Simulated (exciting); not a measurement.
## Core excitons at the Pb L₃ edge of PbF2 (Fluorocronite)

Aim: the Pb L₃ absorption edge of PbF2 (Fluorocronite) with the electron–hole interaction treated explicitly, and what each term of the kernel does.

Method: X-ray absorption, core-level Bethe-Salpeter equation, exchange and statically screened direct term, Tamm-Dancoff, all-electron LAPW+lo PBEsol, in exciting sodium.

The database entry behind the starting cell differs from later determinations by our own check (0.1 to 0.3 % short, probably kX units), so it need not match the best structure at ambient conditions.

**1. Set-up**

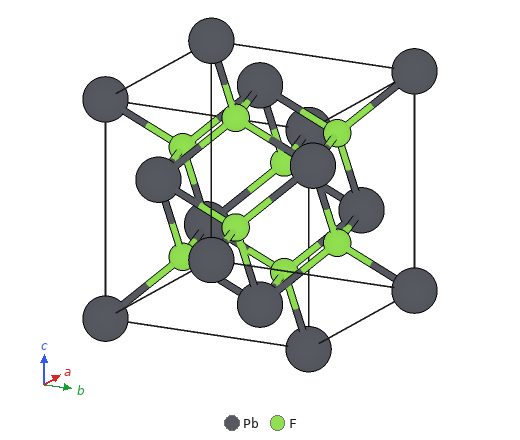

Start, viewed from a free direction; lead dark grey, fluorine green. This picture shows the conventional cell, with its axes. Some periodic images of atoms are drawn too.

Coordinates:

```cif
data_structure
_symmetry_space_group_name_H-M 'Fm-3m'
_symmetry_Int_Tables_number 225
_cell_length_a 5.9273
_cell_length_b 5.9273
_cell_length_c 5.9273
_cell_angle_alpha 90.000
_cell_angle_beta 90.000
_cell_angle_gamma 90.000
_cell_volume 208.25
loop_
_atom_site_label
_atom_site_type_symbol
_atom_site_symmetry_multiplicity
_atom_site_Wyckoff_symbol
_atom_site_fract_x
_atom_site_fract_y
_atom_site_fract_z
_atom_site_occupancy
Pb1 Pb 4 a 0.00000 0.00000 0.00000 1
F1 F 8 c 0.25000 0.25000 0.75000 1
```

Differences between curves are given as r.m.s. difference over r.m.s. height.

**2. Ground state**

The species files are the program's own, with muffin-tin radii set in the input.

Contents of input.xml:

```
<input>
  <title>PbF2</title>
  <structure speciespath="." autormt="false" epslat="1.0e-5">
    <crystal>
      <basevect>0.0000000000 5.6005057255 5.6005057255</basevect>
      <basevect>5.6005057255 0.0000000000 5.6005057255</basevect>
      <basevect>5.6005057255 5.6005057255 0.0000000000</basevect>
    </crystal>
    <species speciesfile="Pb.xml" rmt="2.300">
      <atom coord="0.0000000000 0.0000000000 0.0000000000"/>
    </species>
    <species speciesfile="F.xml" rmt="2.300">
      <atom coord="0.7500000000 0.7500000000 0.7500000000"/>
      <atom coord="0.2500000000 0.2500000000 0.2500000000"/>
    </species>
  </structure>
  <groundstate do="fromscratch" xctype="GGA_PBE_SOL" ngridk="4 4 4" rgkmax="7" gmaxvr="14" nempty="8" swidth="0.001" maxscl="100" epsengy="1e-5"/>
</input>
```

Command:

```bash
OMP_NUM_THREADS=1 mpirun -n 2 exciting
```

The log of the run:

```text
EXCITING SODIUM started
********************************************************************************
* Ground-state run starting from atomic densities                              *
********************************************************************************
+ Starting initialization                                                      +
 Lattice vectors (cartesian) :
      0.0000000000      5.6005057255      5.6005057255
      5.6005057255      0.0000000000      5.6005057255
      5.6005057255      5.6005057255      0.0000000000
 Reciprocal lattice vectors (cartesian) :
     -0.5609480300      0.5609480300      0.5609480300
      0.5609480300     -0.5609480300      0.5609480300
      0.5609480300      0.5609480300     -0.5609480300
 Unit cell volume                           :     351.3271659038
 Brillouin zone volume                      :       0.7060376695
 Species :    1 (Pb)
     parameters loaded from                 :    Pb.xml
     name                                   :    lead
     nuclear charge                         :     -82.00000000
     electronic charge                      :      82.00000000
     atomic mass                            :  377702.49410000
     muffin-tin radius                      :       2.30000000
     # of radial points in muffin-tin       :     600
     atomic positions (lattice) :
       1 :   0.00000000  0.00000000  0.00000000
 Species :    2 (F)
     parameters loaded from                 :    F.xml
     name                                   :    fluorine
     nuclear charge                         :      -9.00000000
     electronic charge                      :       9.00000000
     atomic mass                            :   34631.97043000
     muffin-tin radius                      :       2.30000000
     # of radial points in muffin-tin       :     250
     atomic positions (lattice) :
       1 :   0.75000000  0.75000000  0.75000000
       2 :   0.25000000  0.25000000  0.25000000
 Total number of atoms per unit cell        :       3
 Spin treatment                             :    spin-unpolarised
 Number of Bravais lattice symmetries       :      48
 Number of crystal symmetries               :      48
 k-point grid                               :       4    4    4
 Total number of k-points                   :       8
 k-point set is reduced with crystal symmetries
 R^MT_min * |G+k|_max (rgkmax)              :       7.00000000
 Species with R^MT_min                      :       1 (Pb)
 Maximum |G+k| for APW functions            :       3.04347826
 Maximum |G| for potential and density      :      14.00000000
 G-vector grid sizes                        :      36    36    36
 Total number of G-vectors                  :   16361
 Maximum angular momentum used for
     APW functions                          :       8
     computing H and O matrix elements      :       8
     potential and density                  :       8
     inner part of muffin-tin               :       2
 Total nuclear charge                       :    -100.00000000
 Total electronic charge                    :     100.00000000
 Total core charge                          :      72.00000000
 Total valence charge                       :      28.00000000
 Number of empty states                     :       8
 Total number of valence states             :      23
 Maximum Hamiltonian size                   :     200
 Maximum number of plane-waves              :     176
 Total number of local-orbitals             :      24
 Exchange-correlation type                  :      22
     PBEsol, Phys. Rev. Lett. 100, 136406 (2008)
     Generalised gradient approximation (GGA)
 Smearing scheme                            :    Gaussian
 Smearing width                             :       0.00100000
 Using multisecant Broyden potential mixing
+ Ending initialization                                                        +
********************************************************************************
* Groundstate module started                                                   *
********************************************************************************
 Output level for this task is set to normal
+ Self-consistent loop started                                                 +
 Density and potential initialised from atomic data
+ SCF iteration number :    1                                                  +
 Total energy                               :    -21116.44821068
 _______________________________________________________________
 Fermi energy                               :         0.09493839
 Kinetic energy                             :     24567.85196665
 Coulomb energy                             :    -45278.98417327
 Exchange energy                            :      -398.93533950
 Correlation energy                         :        -6.38066456
 DOS at Fermi energy (states/Ha/cell)       :         0.00000000
 Electron charges :
     core                                   :        72.00000000
     core leakage                           :         0.01250344
     valence                                :        28.00000000
     interstitial                           :         2.00208193
     charge in muffin-tin spheres :
                  atom     1    Pb          :        78.78508981
                  atom     2     F          :         9.60641413
                  atom     3     F          :         9.60641413
     total charge in muffin-tins            :        97.99791807
     total charge                           :       100.00000000
 Estimated fundamental gap                  :         0.19967540
        valence-band maximum at    8      0.7500  0.5000  0.2500
     conduction-band minimum at    7      0.5000  0.5000  0.0000
[... further iterations ...]
| Convergence targets achieved. Performing final SCF iteration                 +
 Total energy                               :    -21122.32732558
 _______________________________________________________________
 Fermi energy                               :         0.09897708
 Kinetic energy                             :     24559.63314606
 Coulomb energy                             :    -45277.11790991
 Exchange energy                            :      -398.46260718
 Correlation energy                         :        -6.37995455
 DOS at Fermi energy (states/Ha/cell)       :         0.00000000
 Electron charges :
     core                                   :        72.00000000
     core leakage                           :         0.01226813
     valence                                :        28.00000000
     interstitial                           :         2.28501327
     charge in muffin-tin spheres :
                  atom     1    Pb          :        78.94982898
                  atom     2     F          :         9.38257888
                  atom     3     F          :         9.38257888
     total charge in muffin-tins            :        97.71498673
     total charge                           :       100.00000000
 Estimated fundamental gap                  :         0.15771793
        valence-band maximum at    8      0.7500  0.5000  0.2500
     conduction-band minimum at    7      0.5000  0.5000  0.0000
+ Self-consistent loop stopped                                                 +
 STATE.OUT is written
********************************************************************************
* Groundstate module stopped                                                   *
********************************************************************************
 Total time spent (seconds)                 :        20.88
- CAUTION! Warnings have been written in file WARNING.OUT !                    -
| EXCITING SODIUM stopped                                                      =
```

Run time: 22 s. Hardware: 2 MPI ranks of Arm Neoverse V1, shared host.

The warnings file holds hints only, no warning.

The mesh shows a gap of 4.29 eV. Core levels (Dirac, from the valence top):

```csv
atom,level,energy (eV)
Pb,3s1/2,-3765.5
Pb,3p1/2,-3484.1
Pb,3p3/2,-2995.8
Pb,3d3/2,-2533.6
Pb,3d5/2,-2429.7
Pb,4s1/2,-846.8
Pb,4p1/2,-725.1
Pb,4p3/2,-605.5
Pb,4d3/2,-407.4
Pb,4d5/2,-385.0
Pb,4f5/2,-128.5
Pb,4f7/2,-123.5
Pb,5s1/2,-136.9
Pb,5p1/2,-95.4
Pb,5p3/2,-73.0
```

**3. A richer basis for the empty states**

Each species file gets more local orbitals, built from u and its energy derivative at 0.15 Ha and u at 0.9 Ha.

input.xml is that of step 2.

Contents of SPECIES.xml, added lines:

```
<lo l="L">  <!-- L = 0, 1, 2, and 3 from Cs on -->
  <wf matchingOrder="0" trialEnergy="0.1500" searchE="false"/>
  <wf matchingOrder="1" trialEnergy="0.1500" searchE="false"/>
  <wf matchingOrder="0" trialEnergy="0.9000" searchE="false"/>
</lo>
```

Command:

```bash
OMP_NUM_THREADS=1 mpirun -n 2 exciting
```

The log of the run:

```text
EXCITING SODIUM started
********************************************************************************
* Ground-state run starting from atomic densities                              *
********************************************************************************
+ Starting initialization                                                      +
[... lattice and species ...]
 Spin treatment                             :    spin-unpolarised
 Number of Bravais lattice symmetries       :      48
[...]
+ Self-consistent loop stopped                                                 +
 STATE.OUT is written
********************************************************************************
* Groundstate module stopped                                                   *
********************************************************************************
 Total time spent (seconds)                 :        22.79
- CAUTION! Warnings have been written in file WARNING.OUT !                    -
| EXCITING SODIUM stopped                                                      =
[key lines of the parts left out:]
Total energy                               :    -21122.32863327
Fermi energy                               :         0.09969313
```

The job ended after 24 s (2 MPI ranks).

Against the first ground state the total energy moves by -12 meV an atom and the gap by -0.01 eV.

[end of part 1 of 2]

[Banner, clock and machine lines of the logs are left out without a mark of their own.]

[Logs are printed without paths, hosts, clocks, repeated set-up lines and the standing remarks that a program may print on its own settings, such as how far it seeks lower states.]

[Hosts, paths, dates, database ids (printed as entryN), source tags and the programs' standing remarks are cut or masked in the printed files.]
